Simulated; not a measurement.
## Geometry relaxation, with input and output: Mg$_{12}$SiCl$_{2}$O$_{12}$ (part 1 of 2)

System: Mg$_{12}$SiCl$_{2}$O$_{12}$ (slab, 27 atoms in the cell).
Method: DFT PBE-D3(BJ), scalar-relativistic, plane waves, PAW, PAW set soft_1, no spin polarisation.

The structure derives from an entry of the Crystallography Open Database. The input holds or restrains some coordinates. It belongs to a series of runs on one base structure; here: end point B relaxed.

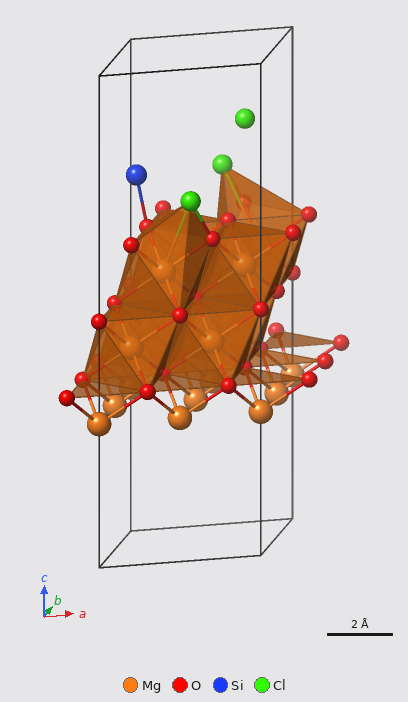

Fig. 1: The input geometry (polyhedral view of the cell of the calculation, with the vacuum cut short, seen slightly off an axis; polyhedra are completed across the faces of the cell). An atom can appear more than once, as a periodic image.

## Input file
```yaml
crystal:
  lattice:
    - [5.300472, 0.0, 0.0]
    - [2.650236, 4.590344, 0.0]
    - [0.0, 0.0, 17.409772]
  atoms:
    - { symbol: Mg, position: [0.0, 0.0, 0.05743901] }
    - { symbol: O, position: [0.33333341, 0.83333329, 0.11958539] }
    - { symbol: Mg, position: [3.0e-08, 0.49999998, 0.05743901] }
    - { symbol: O, position: [0.33333338, 0.33333332, 0.11958539] }
    - { symbol: Mg, position: [0.50000004, 0.0, 0.05743901] }
    - { symbol: O, position: [0.83333346, 0.83333329, 0.11958539] }
    - { symbol: Mg, position: [0.50000007, 0.49999998, 0.05743901] }
    - { symbol: O, position: [0.83333342, 0.33333332, 0.11958539] }
    - { symbol: Mg, position: [0.66666676, 0.66666663, 0.18173178] }
    - { symbol: O, position: [3.0e-08, 0.49999998, 0.24387816] }
    - { symbol: Mg, position: [0.66666673, 0.16666666, 0.18173178] }
    - { symbol: O, position: [0.0, 0.0, 0.24387816] }
    - { symbol: Mg, position: [0.16666672, 0.66666663, 0.18173178] }
    - { symbol: O, position: [0.50000007, 0.49999998, 0.24387816] }
    - { symbol: Mg, position: [0.16666669, 0.16666666, 0.18173178] }
    - { symbol: O, position: [0.50000004, 0.0, 0.24387816] }
    - { symbol: Mg, position: [0.33333338, 0.33333332, 0.30602455] }
    - { symbol: O, position: [0.66666673, 0.16666666, 0.36817093] }
    - { symbol: Mg, position: [0.33333341, 0.83333329, 0.30602455] }
    - { symbol: O, position: [0.66666676, 0.66666663, 0.36817093] }
    - { symbol: Mg, position: [0.83333342, 0.33333332, 0.30602455] }
    - { symbol: O, position: [0.16666669, 0.16666666, 0.36817093] }
    - { symbol: Mg, position: [0.83333346, 0.83333329, 0.30602455] }
    - { symbol: O, position: [0.16666672, 0.66666663, 0.36817093] }
    - { symbol: Si, position: [0.11111116, 0.61111108, 0.46754041] }
    - { symbol: Cl, position: [0.5555556, 0.05555555, 0.44686237] }
    - { symbol: Cl, position: [-0.23152911, 0.67994715, 0.5507121] }
basis:
  ecutwfc: 420.0
kpoints:
  mp_grid: { grid: [3, 3, 1] }
hamiltonian:
  xc: pbe
  dispersion: d3bj
  pseudopotentials: { kind: paw, paw: { folder: soft_1 } }
scf:
  occupations: { method: fermi_dirac, width: 0.02 }
  lower_state_search: "off"
relax:
  f_tol: 0.03
  max_steps: 60
  adjacent_minimum: "off"
  constraints: [{ sites: [0, 1, 2, 3, 4, 5, 6, 7] }]
```

Launch command:
```bash
dft run input.yaml --threads 4 --pin off --max-ram 10240MiB --backend cpu --events-out ev --progress --plain --runs-dir out
```

## Output
```
Engine: dft, x86_64-unknown-linux-gnu
Pseudopotentials: kind: paw
Pseudopotential: Mg, paw, valence charge 10, recommended cutoff 420 eV (normal), [file]
Pseudopotential: O, paw, valence charge 6, recommended cutoff 420 eV (normal), [file]
Pseudopotential: Si, paw, valence charge 4, recommended cutoff 420 eV (normal), [file]
Pseudopotential: Cl, paw, valence charge 7, recommended cutoff 420 eV (normal), [file]
Functional definition: PBE
  parameter kappa = 0.804
  parameter beta = 0.06672455060314922
  exchange = pbe_x(kappa = kappa, mu = beta*pi^2/3)
  correlation = pbe_c(beta = beta)
Crystal: 27 atoms, lattice volume = 423.597 Å³
Basis set: ecut = 420 eV, 8273 PW (Γ), exchange–correlation on 72×72×240 points (8 copies of the dense FFT grid, shifted against one another)
Bands: 132, of which v1, the nominal top of the filled ones, is band 105 counted from 1 (104 counted from 0)
Symmetry: 1 space group operations
Space group: P1 (ITA 1), of the structure as read, at distance tolerance 7.5e-5 Å
k-points: 5 of 9 (time reversal used)
Non-local potential: Mg, projectors of the file, l = 0: 3, l = 1: 2, l = 2: 1
Non-local potential: O, projectors of the file, l = 0: 2, l = 1: 2, l = 2: 1
Non-local potential: Si, projectors of the file, l = 0: 2, l = 1: 2, l = 2: 1
Non-local potential: Cl, projectors of the file, l = 0: 2, l = 1: 2, l = 2: 1
PAW form: soft (Blöchl's): semilocal exchange-correlation on the pseudo side does not see the compensation charge
PAW one-centre angular grid: Mg, 110 points (default); XC on 64 Gauss nodes
PAW one-centre angular grid: O, 110 points (default); XC on 64 Gauss nodes
PAW one-centre angular grid: Si, 110 points (default); XC on 64 Gauss nodes
PAW one-centre angular grid: Cl, 110 points (default); XC on 64 Gauss nodes
Initial density: superposition of atomic densities (neutral atoms: chi_scale 0, normalization atom)
Initial wavefunctions: pseudopotential atomic-orbital guess
Functional: x = pbe(κ = 0.804, μ = 0.2195149727645171), c = pbe(β = 0.06672455060314922)
SCF iter   1: F=—  HF=-32728.428456 eV  |F-HF|=—  |Δ(HF+E_count)|=         —  Δρ=1.44e-1  dr2=1.11e2  ethr=3.10e-3  ⟨swp⟩=11.2  Hψ=3914  notcnv=0  defer=49
preconditioner: auto → Resta (q_TF=auto, 2.427 Å⁻¹)  ε∞=2.3  [insulator: Δε(μ)=0.242 eV  Ē_g=15.126 eV  σ=0.020 eV  W_gap=1.00  n_scr=96 (ndim 8)  ℏωp=17.5 eV  f_vac=0.394  D(μ)=0.16/eV (n_scr^D=0)  ε∞_Penn≈2.3  vacuum switching on, ρ_ref=1.7e-2 e/Å³]
SCF iter   2: F=—  HF=-32708.715298 eV  |F-HF|=—  |Δ(HF+E_count)|=    1.97e1  Δρ=1.18e-1  dr2=2.91e2  ethr=3.10e-3  ⟨swp⟩=4.8  Hψ=1444  notcnv=0  defer=89  recentre
preconditioner: auto → LDOS  [insulator: Δε(μ)=0.076 eV  Ē_g=14.033 eV  σ=0.020 eV  W_gap=0.55  n_scr=96 (ndim 8)  ℏωp=19.1 eV  f_vac=0.398  D(μ)=9.70/eV (n_scr^D=64)  ε∞_Penn≈2.9  β→1.0]
SCF iter   3: F=—  HF=-32705.563865 eV  |F-HF|=—  |Δ(HF+E_count)|=    3.15e0  Δρ=6.57e-2  dr2=3.92e1  ethr=3.10e-3  ⟨swp⟩=4.6  Hψ=1388  notcnv=0  defer=94
SCF iter   4: F=—  HF=-32697.726985 eV  |F-HF|=—  |Δ(HF+E_count)|=    7.84e0  Δρ=1.91e-2  dr2=6.21e0  ethr=3.10e-3  ⟨swp⟩=3.0  Hψ=1093  notcnv=0  defer=109
SCF iter   5: F=—  HF=-32697.450299 eV  |F-HF|=—  |Δ(HF+E_count)|=   2.77e-1  Δρ=2.23e-2  dr2=4.23e0  ethr=2.96e-3  ⟨swp⟩=3.2  Hψ=827  notcnv=0  defer=108
SCF iter   6: F=—  HF=-32697.184750 eV  |F-HF|=—  |Δ(HF+E_count)|=   2.66e-1  Δρ=4.96e-3  dr2=3.96e-1  ethr=2.01e-3  ⟨swp⟩=2.0  Hψ=702  notcnv=0  defer=108
SCF iter   7: F=—  HF=-32697.192465 eV  |F-HF|=—  |Δ(HF+E_count)|=   7.71e-3  Δρ=1.02e-2  dr2=2.49e0  ethr=1.89e-4  ⟨swp⟩=2.0  Hψ=874  notcnv=0  defer=108
SCF iter   8: F=—  HF=-32697.171543 eV  |F-HF|=—  |Δ(HF+E_count)|=   2.09e-2  Δρ=4.38e-3  dr2=3.08e-1  ethr=1.89e-4  ⟨swp⟩=1.0  Hψ=552  notcnv=0  defer=108
SCF iter   9: F=—  HF=-32697.165930 eV  |F-HF|=—  |Δ(HF+E_count)|=   5.61e-3  Δρ=2.15e-3  dr2=6.33e-2  ethr=1.47e-4  ⟨swp⟩=1.4  Hψ=639  notcnv=0  defer=108
SCF iter  10: F=—  HF=-32697.164522 eV  |F-HF|=—  |Δ(HF+E_count)|=   1.41e-3  Δρ=1.30e-3  dr2=3.51e-2  ethr=3.01e-5  ⟨swp⟩=2.0  Hψ=763  notcnv=0  defer=108
SCF iter  11: F=—  HF=-32697.163893 eV  |F-HF|=—  |Δ(HF+E_count)|=   6.29e-4  Δρ=3.70e-4  dr2=8.55e-4  ethr=1.67e-5  ⟨swp⟩=1.4  Hψ=599  notcnv=0  defer=108
SCF iter  12: F=—  HF=-32697.164102 eV  |F-HF|=—  |Δ(HF+E_count)|=   2.09e-4  Δρ=1.63e-4  dr2=4.77e-4  ethr=4.07e-7  ⟨swp⟩=2.2  Hψ=835  notcnv=0  defer=108
SCF iter  13: F=—  HF=-32697.164078 eV  |F-HF|=—  |Δ(HF+E_count)|=   2.38e-5  Δρ=9.78e-5  dr2=9.68e-5  ethr=2.27e-7  ⟨swp⟩=2.0  Hψ=636  notcnv=0  defer=108
SCF iter  14: F=—  HF=-32697.164066 eV  |F-HF|=—  |Δ(HF+E_count)|=   1.20e-5  Δρ=7.12e-5  dr2=3.63e-5  ethr=4.61e-8  ⟨swp⟩=2.4  Hψ=815  notcnv=0  defer=108
SCF iter  15: F=-32697.164050 eV  HF=-32697.164058 eV  |F-HF|=8.50e-6  |Δ(HF+E_count)|=   7.89e-6  Δρ=4.33e-5  dr2=1.19e-5  ethr=1.07e-8  ⟨swp⟩=5.0  Hψ=2136  notcnv=0
SCF 1 converged in 15 iterations: F = -32697.164050 eV  dr2 = 1.19e-5
  greatest PAW one-centre occupation: 1.001 electrons in one spin orbital (limit 2), on the Mg atom at site 16 (counted from 0), in its partial waves of l = 1
relax step   1: F+E_penalty+E_count = -32697.16404973 eV  Δ(F+E_penalty+E_count) = +0.000e0 eV  max|allowed force component| = 5.142e0 eV/Å  Δτ_max = 0.0000 Å  (15 SCF iters, dr2 threshold 2.25e-5 eV, accepted)
Initial density: handed on by an earlier stage of this run
Initial wavefunctions: those handed on with the density
iter 1 solved again at ethr=2.05e-3 eV; its pass at ethr=3.10e-3 eV (dr2=4.30e0 eV) is discarded
SCF iter   1: F=—  HF=-32700.609095 eV  |F-HF|=—  |Δ(HF+E_count)|=         —  Δρ=2.23e-2  dr2=4.35e0  ethr=2.05e-3  ⟨swp⟩=1.0  Hψ=2678  notcnv=0  defer=86
preconditioner: auto → LDOS  [insulator: Δε(μ)=0.107 eV  Ē_g=14.710 eV  σ=0.020 eV  W_gap=0.59  n_scr=96 (ndim 8)  ℏωp=19.3 eV  f_vac=0.397  D(μ)=16.29/eV (n_scr^D=134)  ε∞_Penn≈2.7  β→1.0]
SCF iter   2: F=—  HF=-32700.441047 eV  |F-HF|=—  |Δ(HF+E_count)|=   1.68e-1  Δρ=2.23e-2  dr2=5.46e0  ethr=2.05e-3  ⟨swp⟩=2.8  Hψ=863  notcnv=0  defer=86
SCF iter   3: F=—  HF=-32700.233571 eV  |F-HF|=—  |Δ(HF+E_count)|=   2.07e-1  Δρ=6.94e-3  dr2=9.07e-1  ethr=2.05e-3  ⟨swp⟩=2.0  Hψ=780  notcnv=0  defer=98
SCF iter   4: F=—  HF=-32700.225654 eV  |F-HF|=—  |Δ(HF+E_count)|=   7.92e-3  Δρ=2.82e-3  dr2=3.07e-2  ethr=4.32e-4  ⟨swp⟩=2.0  Hψ=718  notcnv=0  defer=107
SCF iter   5: F=—  HF=-32700.223843 eV  |F-HF|=—  |Δ(HF+E_count)|=   1.81e-3  Δρ=1.42e-3  dr2=9.63e-3  ethr=1.46e-5  ⟨swp⟩=2.2  Hψ=824  notcnv=0  defer=108
SCF iter   6: F=—  HF=-32700.224546 eV  |F-HF|=—  |Δ(HF+E_count)|=   7.03e-4  Δρ=9.54e-4  dr2=4.43e-3  ethr=4.58e-6  ⟨swp⟩=2.0  Hψ=807  notcnv=0  defer=108
[...]
  greatest PAW one-centre occupation: 1.000 electrons in one spin orbital (limit 2), on the Mg atom at site 16 (counted from 0), in its partial waves of l = 1
relax step   2: F+E_penalty+E_count = -32700.22432908 eV  Δ(F+E_penalty+E_count) = -3.060e0 eV  max|allowed force component| = 4.009e0 eV/Å  Δτ_max = 0.1925 Å  (10 SCF iters, dr2 threshold 1.00e-4 eV, accepted)
preconditioner: auto → LDOS  [insulator: Δε(μ)=0.061 eV  Ē_g=14.896 eV  σ=0.020 eV  W_gap=0.56  n_scr=96 (ndim 8)  ℏωp=19.3 eV  f_vac=0.395  D(μ)=17.19/eV (n_scr^D=134)  ε∞_Penn≈2.7  β→1.0]
relax step   3: F+E_penalty+E_count = -32702.98324554 eV  Δ(F+E_penalty+E_count) = -2.759e0 eV  max|allowed force component| = 3.249e0 eV/Å  Δτ_max = 0.1951 Å  (13 SCF iters, dr2 threshold 1.00e-4 eV, accepted)
preconditioner: auto → LDOS  [metal: Δε(μ)=0.028 eV  Ē_g=14.932 eV  σ=0.020 eV  W_gap=0.32  n_scr=96 (ndim 8)  ℏωp=19.3 eV  f_vac=0.393  D(μ)=14.88/eV (n_scr^D=108)  β→1.0]
relax step   4: F+E_penalty+E_count = -32704.99120885 eV  Δ(F+E_penalty+E_count) = -2.008e0 eV  max|allowed force component| = 4.158e0 eV/Å  Δτ_max = 0.1951 Å  (10 SCF iters, dr2 threshold 1.00e-4 eV, accepted)
preconditioner: auto → LDOS  [insulator: Δε(μ)=0.132 eV  Ē_g=14.964 eV  σ=0.020 eV  W_gap=0.82  n_scr=96 (ndim 8)  ℏωp=19.3 eV  f_vac=0.388  D(μ)=9.38/eV (n_scr^D=64)  ε∞_Penn≈2.7  β→1.0]
  greatest PAW one-centre occupation: 1.000 electrons in one spin orbital (limit 2), on the Mg atom at site 22 (counted from 0), in its partial waves of l = 1
relax step   5: F+E_penalty+E_count = -32707.45826291 eV  Δ(F+E_penalty+E_count) = -2.467e0 eV  max|allowed force component| = 5.096e0 eV/Å  Δτ_max = 0.2000 Å  (12 SCF iters, dr2 threshold 1.00e-4 eV, accepted)
preconditioner: auto → LDOS  [insulator: Δε(μ)=0.495 eV  Ē_g=15.169 eV  σ=0.020 eV  W_gap=0.83  n_scr=96 (ndim 8)  ℏωp=19.3 eV  f_vac=0.388  D(μ)=9.26/eV (n_scr^D=52)  ε∞_Penn≈2.6  β→1.0]
relax step   6: F+E_penalty+E_count = -32709.25121120 eV  Δ(F+E_penalty+E_count) = -1.793e0 eV  max|allowed force component| = 3.723e0 eV/Å  Δτ_max = 0.1947 Å  (14 SCF iters, dr2 threshold 1.00e-4 eV, accepted)
preconditioner: auto → LDOS  [insulator: Δε(μ)=0.531 eV  Ē_g=15.435 eV  σ=0.020 eV  W_gap=0.83  n_scr=96 (ndim 8)  ℏωp=19.3 eV  f_vac=0.388  D(μ)=9.26/eV (n_scr^D=52)  ε∞_Penn≈2.6  β→1.0]
relax step   7: F+E_penalty+E_count = -32710.54668845 eV  Δ(F+E_penalty+E_count) = -1.295e0 eV  max|allowed force component| = 1.530e0 eV/Å  Δτ_max = 0.1971 Å  (13 SCF iters, dr2 threshold 1.00e-4 eV, accepted)
preconditioner: auto → LDOS  [insulator: Δε(μ)=0.094 eV  Ē_g=15.516 eV  σ=0.020 eV  W_gap=0.57  n_scr=96 (ndim 8)  ℏωp=19.3 eV  f_vac=0.384  D(μ)=15.25/eV (n_scr^D=110)  ε∞_Penn≈2.5  β→1.0]
relax step   8: F+E_penalty+E_count = -32711.40509084 eV  Δ(F+E_penalty+E_count) = -8.584e-1 eV  max|allowed force component| = 1.065e0 eV/Å  Δτ_max = 0.1950 Å  (20 SCF iters, dr2 threshold 1.00e-4 eV, accepted)
preconditioner: auto → LDOS  [insulator: Δε(μ)=0.463 eV  Ē_g=15.454 eV  σ=0.020 eV  W_gap=0.83  n_scr=96 (ndim 8)  ℏωp=19.3 eV  f_vac=0.383  D(μ)=9.26/eV (n_scr^D=52)  ε∞_Penn≈2.6  β→1.0]
  greatest PAW one-centre occupation: 1.000 electrons in one spin orbital (limit 2), on the Mg atom at site 20 (counted from 0), in its partial waves of l = 1
relax step   9: F+E_penalty+E_count = -32711.82915421 eV  Δ(F+E_penalty+E_count) = -4.241e-1 eV  max|allowed force component| = 5.201e-1 eV/Å  Δτ_max = 0.1948 Å  (16 SCF iters, dr2 threshold 1.00e-4 eV, accepted)
preconditioner: auto → LDOS  [metal: Δε(μ)=0.038 eV  Ē_g=15.412 eV  σ=0.020 eV  W_gap=0.39  n_scr=96 (ndim 8)  ℏωp=19.3 eV  f_vac=0.379  D(μ)=23.18/eV (n_scr^D=226)  β→1.0]
relax step  10: F+E_penalty+E_count = -32712.03684688 eV  Δ(F+E_penalty+E_count) = -2.077e-1 eV  max|allowed force component| = 2.967e-1 eV/Å  Δτ_max = 0.2000 Å  (10 SCF iters, dr2 threshold 6.45e-5 eV, accepted)
preconditioner: auto → LDOS  [metal: Δε(μ)=0.054 eV  Ē_g=15.334 eV  σ=0.020 eV  W_gap=0.47  n_scr=96 (ndim 8)  ℏωp=19.3 eV  f_vac=0.375  D(μ)=22.36/eV (n_scr^D=214)  β→1.0]
relax step  11: F+E_penalty+E_count = -32712.14284811 eV  Δ(F+E_penalty+E_count) = -1.060e-1 eV  max|allowed force component| = 2.039e-1 eV/Å  Δτ_max = 0.2000 Å  (12 SCF iters, dr2 threshold 2.10e-5 eV, accepted)
preconditioner: auto → LDOS  [metal: Δε(μ)=0.052 eV  Ē_g=15.281 eV  σ=0.020 eV  W_gap=0.47  n_scr=96 (ndim 8)  ℏωp=19.3 eV  f_vac=0.374  D(μ)=23.07/eV (n_scr^D=226)  β→1.0]
relax step  12: F+E_penalty+E_count = -32712.15357470 eV  Δ(F+E_penalty+E_count) = -1.073e-2 eV  max|allowed force component| = 1.083e-1 eV/Å  Δτ_max = 0.0749 Å  (11 SCF iters, dr2 threshold 1.35e-5 eV, accepted)
preconditioner: auto → LDOS  [insulator: Δε(μ)=0.059 eV  Ē_g=15.265 eV  σ=0.020 eV  W_gap=0.52  n_scr=96 (ndim 8)  ℏωp=19.3 eV  f_vac=0.374  D(μ)=21.37/eV (n_scr^D=214)  ε∞_Penn≈2.6  β→1.0]
relax step  13: F+E_penalty+E_count = -32712.15431107 eV  Δ(F+E_penalty+E_count) = -7.364e-4 eV  max|allowed force component| = 2.574e-2 eV/Å  Δτ_max = 0.0101 Å  (10 SCF iters, dr2 threshold 3.31e-6 eV, accepted)
preconditioner: auto → LDOS  [metal: Δε(μ)=0.026 eV  Ē_g=15.251 eV  σ=0.020 eV  W_gap=0.29  n_scr=96 (ndim 8)  ℏωp=19.3 eV  f_vac=0.374  D(μ)=15.45/eV (n_scr^D=122)  β→1.0]
relax step  14: F+E_penalty+E_count = -32712.15431178 eV  Δ(F+E_penalty+E_count) = -7.126e-7 eV  max|allowed force component| = 2.614e-2 eV/Å  Δτ_max = 0.0000 Å  (7 SCF iters, accepted)
```

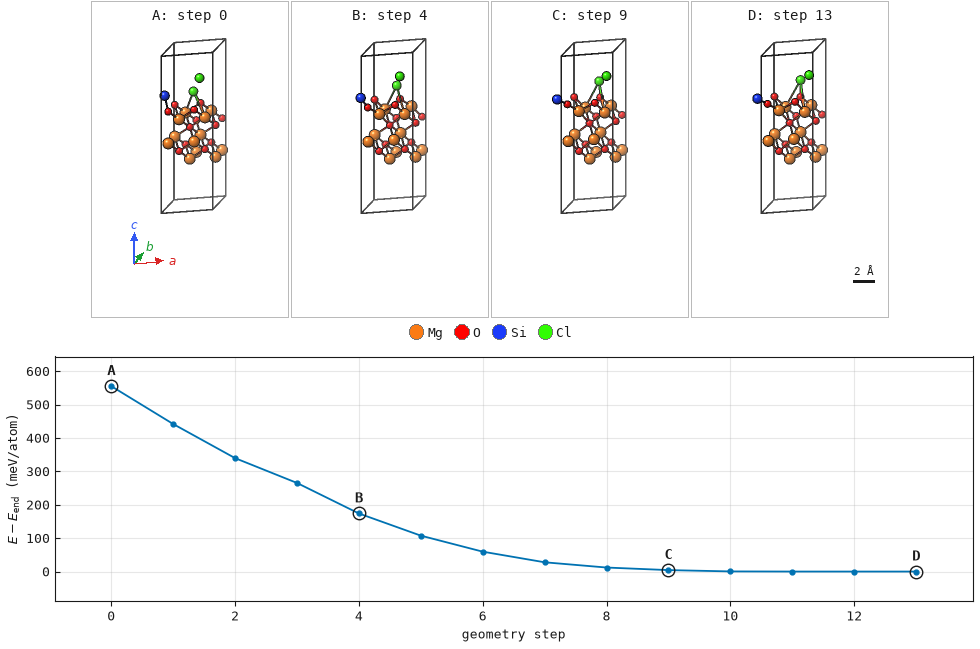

Fig. 2: Frames of the restrained relaxation (ball-and-stick view of the cell of the calculation, with the vacuum cut short (origin shifted), seen slightly off an axis) above the curves, on which the letters mark them (the first geometry is step 0 here and step 1 in the log).

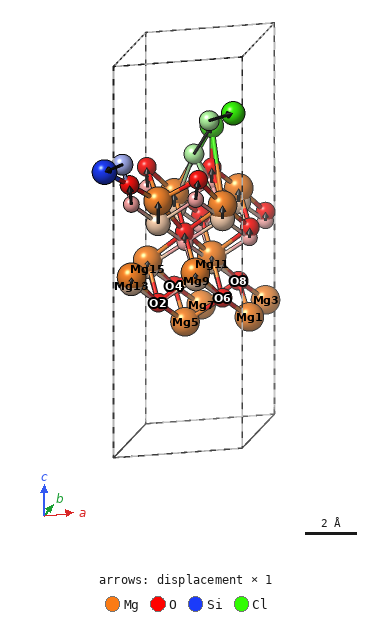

Fig. 3: Start (faint) and end (solid) with the displacements as black arrows, at true length (ball-and-stick view of the cell of the calculation, with the vacuum cut short (origin shifted), seen slightly off an axis). Cl26 moves most: 1.40 Å. By element the largest moves are Cl 1.40 Å, Si 1.03 Å, Mg 0.92 Å, O 0.82 Å. The lattice vectors keep their values. Distances before and after: O20–Si25 2.817 → 1.643 Å, Mg17–Cl26 2.799 → 3.237 Å, O12–Mg19 1.874 → 2.180 Å, Si25–Cl27 2.206 → 2.015 Å. New near contacts form: O20–Si25 (2.82 → 1.64 Å), O22–Si25 (2.82 → 1.64 Å). Among the angles that change: Mg19–O24–Si25 141.7° → 178.6°, Mg21–O18–Cl26 161.9° → 126.6°, Mg17–O18–Cl26 102.7° → 126.7°. Over 13 geometry steps the energy falls by 555 meV per atom. Largest force component left free by the constraints: 5.1 eV/Å at the start, 0.026 eV/Å at the end. (Atoms are counted from 1 in the order of the input.)

```
Free energy (F): -32712.154312 eV
Harris-Foulkes:  -32712.154312 eV  (|F-HF|=3.73e-8)
Internal energy: -32712.135584 eV  (E = F + TS)
E sigma→0 (E₀):  -32712.144948 eV
Entropy (-TS):   -0.018728 eV (-0.694 meV/atom)
Fermi energy:    5.722865 eV
--- Per-component energies (eV) ---
  E_band       = -4840.476849
  E_kinetic    = 3342.321902
  E_local      = -141012.225380  (includes V_loc(G=0)·N_el)
  E_nonlocal   = 3056.971999
  E_hartree    = 66318.792697
  E_xc         = -1495.388018
  E_vxc        = -1850.515721  (∫ρ·V_xc dr)
  E_paw        = -7383.722914  (= ΣΔE_a)
  E_vpaw       = -1014.579884  (= ΣTr[D̂ρ^β])
  E_aug_tail   = 0.007743  (compensation charges beyond the density's cutoff)
  E_ewald      = 44468.510519
  E_disp       = -7.404132  (pairwise vdW)
  E_smearing   = -0.018728  (= −TS)
  E_closure    = 0.000000  (closes the sum)
  Σ components = -32712.154312   (vs F -32712.154312, Δ=0.00e0)
[...]
```

Timing: the PBE-D3(BJ) relaxation behind this (27 atoms in its input) needed 75 s of wall time on 4 threads of Intel Xeon Platinum 8488C (Sapphire Rapids), with a peak memory of 1.4 GiB. The host was shared, so the time is rough. The program was a development build.
